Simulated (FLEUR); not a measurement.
## Energy of GdO along an even scaling of the cell

System: GdO (F-43m, 2 atoms in the cell).
Method: Kohn-Sham DFT of a periodic cell, PBE, all-electron, spin-polarised (FLEUR MaX-R8.1 (later development tree)).

The 5 runs differ only in the geometry, by an even scaling of the cell at fixed fractional positions. The structure derives from an entry of the Crystallography Open Database.

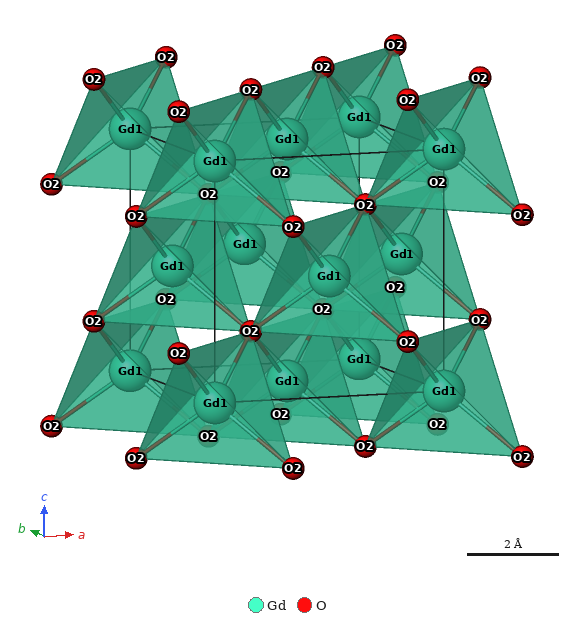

Figure 1. The structure of run 3 (polyhedral view of the cell 4 times as large as that of the calculation, set on its symmetry axes, seen slightly off an axis; polyhedra are completed across the faces of the cell; atoms are numbered from 1 in the order of the input). An atom can appear more than once, as a periodic image.

### Input of run 3
```
<?xml version="1.0" encoding="UTF-8" standalone="no"?>
<fleurInput fleurInputVersion="0.39">
   <comment>
      GdO                                                                                                 
   </comment>
   <calculationSetup>
      <cutoffs Kmax="4.62" Gmax="14.3" GmaxXC="14.3" numbands="0"/>
      <scfLoop itmax="60" minDistance="0.00001" maxIterBroyd="15" imix="Anderson" alpha="0.05" precondParam="0.0" spinf="2.0" sdNocoIR="T"/>
      <coreElectrons ctail="T" frcor="F" kcrel="0" coretail_lmax="0"/>
      <xcFunctional name="pbe" relativisticCorrections="F"/>
      <magnetism jspins="2"/>
      <soc l_soc="F" theta="0.0" phi="0.0" spav="F"/>
      <expertModes spex="0" secvar="F"/>
      <geometryOptimization l_f="F" forcealpha="1.0" forcemix="BFGS" epsdisp="0.00001" epsforce="0.00001"/>
      <ldaU l_linMix="F" mixParam="0.05" spinf="1.0"/>
   </calculationSetup>
   <cell>
      <bzIntegration valenceElectrons="24.0" mode="hist" fermiSmearingEnergy="0.00183747">
         <kPointListSelection listName="default-1"/>
         <!-- k-points included here -->
         <xi:include xmlns:xi="http://www.w3.org/2001/XInclude" href="kpts.xml"> </xi:include>
      </bzIntegration>
      <!-- symmetry operations included here -->
      <xi:include xmlns:xi="http://www.w3.org/2001/XInclude" href="sym.xml"> </xi:include>
      <bulkLattice scale="1.0000000000">
         <bravaisMatrix>
            <row-1>    0.0000000000000000     5.1022605364200002     5.1022605364200002</row-1>
            <row-2>    5.1022605364200002     0.0000000000000000     5.1022605364200002</row-2>
            <row-3>    5.1022605364200002     5.1022605364200002     0.0000000000000000</row-3>
         </bravaisMatrix>
      </bulkLattice>
   </cell>
   <atomSpecies>
      <species name="Gadolinium7.000" element="Gd" atomicNumber="64">
         <mtSphere radius="2.41" gridPoints="819" logIncrement="0.016"/>
         <atomicCutoffs lmax="10" lnonsphr="10"/>
         <electronConfig flipSpins="F">
            <coreConfig>(1s1/2) (2s1/2) (2p1/2) (2p3/2) (3s1/2) (3p1/2) (3p3/2) (4s1/2) (3d3/2) (3d5/2) (4p1/2) (4p3/2) (4d3/2) (4d5/2)</coreConfig>
            <valenceConfig>(5s1/2) (5p1/2) (5p3/2) (6s1/2) (4f5/2) (4f7/2) (5d3/2) (5d5/2)</valenceConfig>
            <stateOccupation state="(4f5/2)" spinUp="2.5" spinDown="0.5"/>
            <stateOccupation state="(4f7/2)" spinUp="4.0" spinDown="0.0"/>
            <stateOccupation state="(5d3/2)" spinUp="0.4" spinDown="0.0"/>
            <stateOccupation state="(5d5/2)" spinUp="0.6" spinDown="0.0"/>
         </electronConfig>
         <energyParameters s="6" p="5" d="5" f="4"/>
         <lo type="SCLO" l="0" n="5" eDeriv="0"/>
         <lo type="HELO" l="1" n="6" eDeriv="0"/>
         <lo type="HELO" l="1" n="6" eDeriv="1"/>
         <lo type="SCLO" l="2" n="5" eDeriv="2"/>
         <lo type="SCLO" l="3" n="4" eDeriv="2"/>
      </species>
      <species name="Oxygen (O)" element="O" atomicNumber="8">
         <mtSphere radius="1.56" gridPoints="533" logIncrement="0.02"/>
         <atomicCutoffs lmax="8" lnonsphr="8"/>
         <electronConfig flipSpins="F">
            <coreConfig>(1s1/2)</coreConfig>
            <valenceConfig>(2s1/2) (2p1/2) (2p3/2)</valenceConfig>
            <stateOccupation state="(2p1/2)" spinUp="0.666667" spinDown="0.666667"/>
            <stateOccupation state="(2p3/2)" spinUp="1.333333" spinDown="1.333333"/>
         </electronConfig>
         <energyParameters s="2" p="2" d="3" f="4"/>
         <lo type="SCLO" l="0" n="2" eDeriv="2"/>
         <lo type="SCLO" l="1" n="2" eDeriv="2"/>
         <lo type="SCLO" l="2" n="3" eDeriv="2"/>
      </species>
   </atomSpecies>
   <atomGroups>
      <atomGroup species="Gadolinium7.000">
         <relPos label="                   1">.0000000000 .0000000000 .0000000000</relPos>
         <force calculate="T" relaxXYZ="TTT"/>
      </atomGroup>
      <atomGroup species="Oxygen (O)">
         <relPos label="                   2">-1.000/4.000 -1.000/4.000 -1.000/4.000</relPos>
         <force calculate="T" relaxXYZ="TTT"/>
      </atomGroup>
   </atomGroups>
   <output dos="F" band="F" slice="F">
      <checks vchk="F" cdinf="F"/>
      <bandDOS minEnergy="-.5*Htr" maxEnergy="0.5*Htr" sigma="0.015" storeEVData="T"/>
      <vacuumDOS vacdos="F" integ="F" star="F" nstars="0" locx1="0.0" locy1="0.0" locx2="0.0" locy2="0.0" nstm="0" tworkf="0.0"/>
      <unfoldingBand unfoldBand="F" supercellX="1" supercellY="1" supercellZ="1"/>
      <plotting iplot="0" polar="F">
         <plot TwoD="T" vec1="  1.0  0.0  0.0" vec2="  0.0  1.0  0.0" vec3="  0.0  0.0  1.0" zero="  0.0  0.0  0.0" file="plot"/>
      </plotting>
      <chargeDensitySlicing numkpt="0" minEigenval="0.0" maxEigenval="0.0" nnne="0" pallst="F"/>
      <specialOutput eonly="F"/>
      <moessbauerParams electricFieldGradient="T" isomerShift="T" coreHyperfine="T" valenceHyperfine="T"/>
      <magneticCircularDichroism mcd="F" energyLo="-10.0" energyUp="0.0"/>
   </output>
  <!-- We include the file relax.xml here to enable relaxations (see documentation) -->
  <xi:include xmlns:xi="http://www.w3.org/2001/XInclude" href="relax.xml"> <xi:fallback/> </xi:include>
</fleurInput>
```

Command:
```bash
inpgen -f crystal.txt -profile fastHighL; fleur_MPI
```

Run 2 has the same physical settings and fractional positions; its lattice vectors (Å) are:
```
   0.000000    2.663509    2.663509
   2.663509    0.000000    2.663509
   2.663509    2.663509    0.000000
```

### Results, with one run withheld

| run | volume per atom (Å³) | free energy per atom, from the lowest run given (meV) |
| --- | --- | --- |
| 1 | 18.502 | 17.77 |
| 2 | 18.896 | ? |
| 3 | 19.683 | 0.00 |
| 4 | 20.470 | 11.55 |
| 5 | 20.864 | 23.06 |

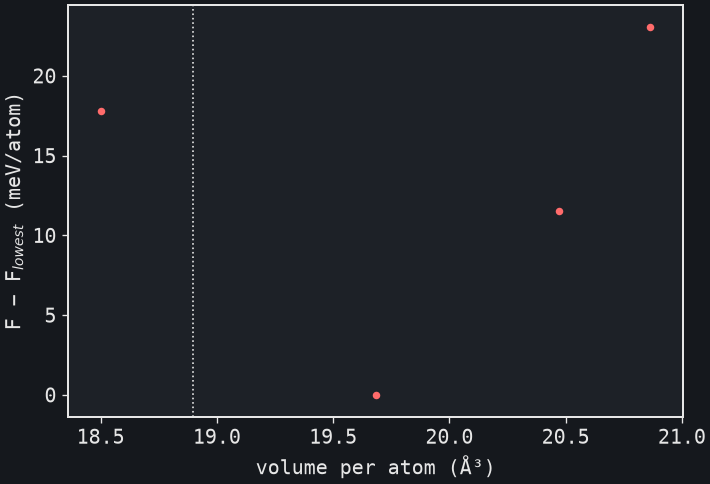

Figure 2. Free energy per atom of the runs given; the dotted line marks run 2.

What should run 2 give?

A quadratic polynomial in V^(−2/3) (the Birch–Murnaghan form), fitted to the 4 runs given, misses them by under 0.01 meV per atom. With x = V^(−2/3) − 0.13643 Å⁻², it reads F = 1.0137 − 1868.2 x + 6.8052e+05 x² (meV per atom). At run 2 it gives 6.50 meV per atom, and the run itself gives 6.42. The fit has its minimum at 19.549 Å³ per atom, where V d²F/dV² gives 94.1 GPa: the bulk modulus at this level, since symmetry fixes the shape and the positions.

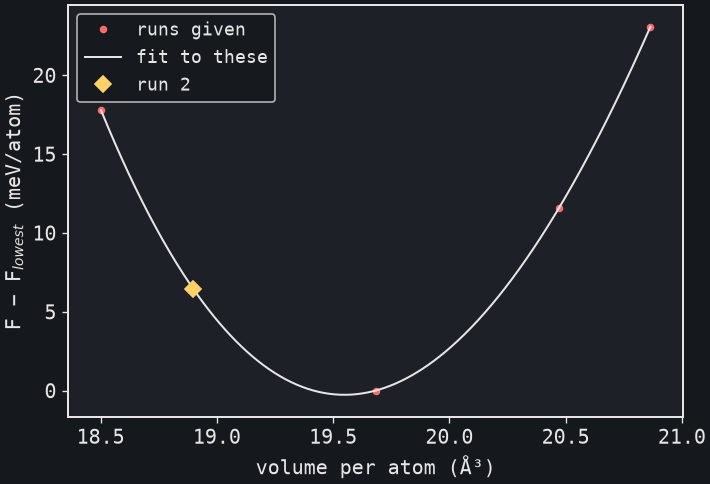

Figure 3. The fit and the withheld run.

### Output (run 2)
```
Welcome to FLEUR        (www.flapw.de)
      MaX-Release 8.1          (www.max-centre.eu)

 ========== k-point set info ==========
 Selected k-point list: default-1
 k-point list type: mesh
 9 x 9 x 9
 Number of k points: 35

 ------------Calculation Setup---------------------------
 Number of MPI-tasks      :            1
 Number of PE/node        :            1
 Number of OMP-threads    :            1
 Most efficient MPI parallelization for:
           1           5           7          35
 Additional eigenvalue parallelization possible
 Number of basis functions:          510
 Approximate size of matrices (H+S) per k-point:         0.008 GB
 --------------------------------------------------------

 Iteration:     1   Distance:      23.98982284 me/bohr^3

 Iteration:     2   Distance:      18.70081650 me/bohr^3

 Iteration:     3   Distance:      16.57388549 me/bohr^3

 Iteration:     4   Distance:      11.12955651 me/bohr^3

 Iteration:     5   Distance:      10.52132038 me/bohr^3

 Iteration:     6   Distance:       6.00428643 me/bohr^3

 Iteration:     7   Distance:       2.12516084 me/bohr^3

 Iteration:     8   Distance:       4.72244878 me/bohr^3

 Iteration:     9   Distance:       3.16921265 me/bohr^3

 Iteration:    10   Distance:       1.54417871 me/bohr^3

 Iteration:    11   Distance:       0.69757069 me/bohr^3

 Iteration:    12   Distance:       0.75025873 me/bohr^3

 Iteration:    13   Distance:       0.78424599 me/bohr^3

 Iteration:    14   Distance:       0.06559979 me/bohr^3

 Iteration:    15   Distance:       0.13786284 me/bohr^3

 Iteration:    16   Distance:       0.12096747 me/bohr^3

 Iteration:    17   Distance:       0.07654643 me/bohr^3

 Iteration:    18   Distance:       0.03238774 me/bohr^3

 Iteration:    19   Distance:       0.03925656 me/bohr^3

 Iteration:    20   Distance:       0.03199341 me/bohr^3

 Iteration:    21   Distance:       0.00860237 me/bohr^3

 Iteration:    22   Distance:       0.00730012 me/bohr^3

 Iteration:    23   Distance:       0.00107139 me/bohr^3

 Iteration:    24   Distance:       0.00116769 me/bohr^3

 Iteration:    25   Distance:       0.00041650 me/bohr^3

 Iteration:    26   Distance:       0.00029032 me/bohr^3

 Iteration:    27   Distance:       0.00004917 me/bohr^3

 Iteration:    28   Distance:       0.00009009 me/bohr^3

 Iteration:    29   Distance:       0.00000702 me/bohr^3

 ********************************************************************
 Run finished successfully
 Stop message:
   all done
 ********************************************************************
```

Time and hardware: 5 timed runs behind this (PBE equation of state; inputs of 2 atoms) needed 4.7 to 6.1 min of wall time each (median 5 min), on one thread of Arm Neoverse V2. The hosts were shared with other jobs.
